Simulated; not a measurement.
```yaml
crystal:
  lattice:
    - [4.75827, -1.52366, 5.64779]
    - [6.13871, 4.57098, 0.00364]
    - [-1.38044, 6.09464, 5.64415]
  atoms:
    - { symbol: Ga, position: [0.88189, 0.71714, 0.93243] }
    - { symbol: Ga, position: [0.10204, 0.58972, 0.57863] }
    - { symbol: Ga, position: [0.59282, 0.08380, 0.08610] }
    - { symbol: Ga, position: [0.34576, 0.33605, 0.33861] }
    - { symbol: Ga, position: [0.90104, 0.42682, 0.40450] }
    - { symbol: Ga, position: [0.15395, 0.17545, 0.16166] }
    - { symbol: Ga, position: [0.66323, 0.66846, 0.65461] }
    - { symbol: Ga, position: [0.40171, 0.92505, 0.90967] }
    - { symbol: Ga, position: [0.04873, 0.79315, 0.17600] }
    - { symbol: Ga, position: [0.30723, 0.52793, 0.91748] }
    - { symbol: Ga, position: [0.78004, 0.03656, 0.41592] }
    - { symbol: Ga, position: [0.53626, 0.29003, 0.66283] }
    - { symbol: Ga, position: [0.69768, 0.44956, 0.10095] }
    - { symbol: Ga, position: [0.96486, 0.24557, 0.83951] }
    - { symbol: Ga, position: [0.47206, 0.71590, 0.32454] }
    - { symbol: Ga, position: [0.25083, 0.96642, 0.56131] }
    - { symbol: Te, position: [0.92936, 0.00863, 0.72548] }
    - { symbol: O, position: [0.26511, 0.75158, 0.49232] }
    - { symbol: O, position: [0.74728, 0.25254, 0.00739] }
    - { symbol: O, position: [0.47282, 0.52412, 0.23700] }
    - { symbol: O, position: [0.72078, 0.27910, 0.46263] }
    - { symbol: O, position: [0.00236, 0.00551, 0.25601] }
    - { symbol: O, position: [0.51458, 0.49532, 0.74951] }
    - { symbol: O, position: [0.24385, 0.75263, 0.99189] }
    - { symbol: O, position: [0.09368, 0.56560, 0.34345] }
    - { symbol: O, position: [0.34061, 0.32011, 0.10134] }
    - { symbol: O, position: [0.84983, 0.79921, 0.56551] }
    - { symbol: O, position: [0.54947, 0.09476, 0.86105] }
    - { symbol: O, position: [0.66331, 0.67227, 0.91394] }
    - { symbol: O, position: [0.91401, 0.44293, 0.64743] }
    - { symbol: O, position: [0.40997, 0.93456, 0.15157] }
    - { symbol: O, position: [0.15992, 0.19418, 0.39156] }
    - { symbol: O, position: [0.45067, 0.90576, 0.67633] }
    - { symbol: O, position: [0.67885, 0.65039, 0.42717] }
    - { symbol: O, position: [0.17555, 0.15014, 0.94145] }
    - { symbol: O, position: [0.92671, 0.42796, 0.16192] }
    - { symbol: O, position: [0.31817, 0.34721, 0.56954] }
    - { symbol: O, position: [0.56169, 0.09585, 0.32192] }
    - { symbol: O, position: [0.09777, 0.54690, 0.82626] }
    - { symbol: O, position: [0.81351, 0.83510, 0.11258] }
```

Theory: DFT PBEsol, scalar-relativistic, plane waves, PAW.

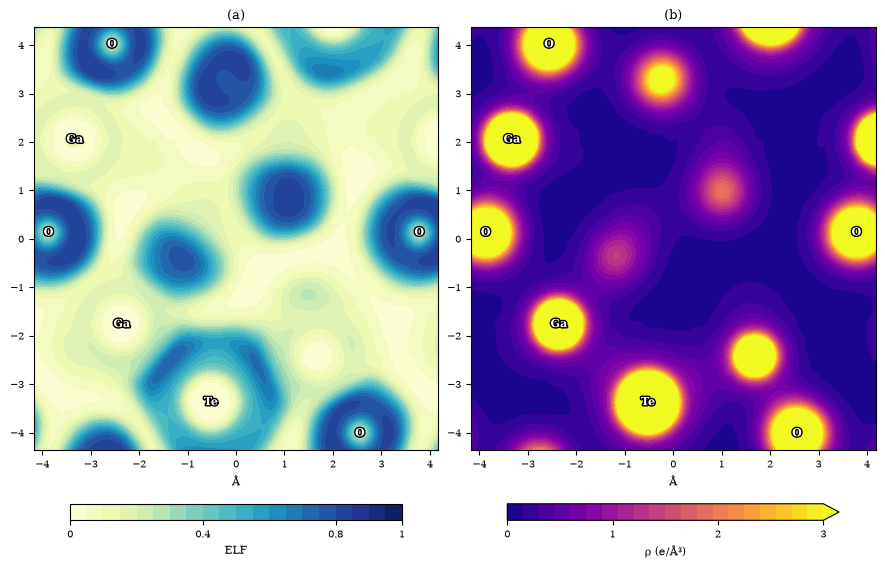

Ga₁₆TeO₂₃ (cell with a defect). (a) electron localisation function; (b) valence charge density (pseudo) on the (100) plane of the calculation cell.

Core electrons are frozen (PAW), and the valence fields are smoothed inside the atomic spheres.

### What do the fields say about this system?

Atoms in the plane: Ga, Te and O. Atoms just off the plane (Ga, 0.3 Å away and O, 0.4 Å away) can leave unmarked features too. Ga–O (2.00 Å): ρ is about 0.59 e/Å³ halfway; the ELF peaks at about 0.85 in the valence shell of O, 0.7 Å from its nucleus, and is about 0.30 at the midpoint. Between the atoms the lowest density in this plane is 0.04 e/Å³.

### Does the calculation give a band gap?

It is gapped, with a Kohn–Sham gap of 1.6 eV on the k-point mesh (the band edges may lie off the mesh, which would make the gap smaller).

Run time: the PBEsol relaxation behind this (40 atoms in its input) needed 78 s (wall time) on 8 threads of AMD EPYC 9B14 (Zen 4), with a peak memory of 2.2 GiB. Launch command: `dft run input.yaml --threads 8 --pin off --max-ram 16384MiB --backend cpu --events-out ev --progress --plain --runs-dir out`. The host was shared, so the time is rough. The program was a development build.
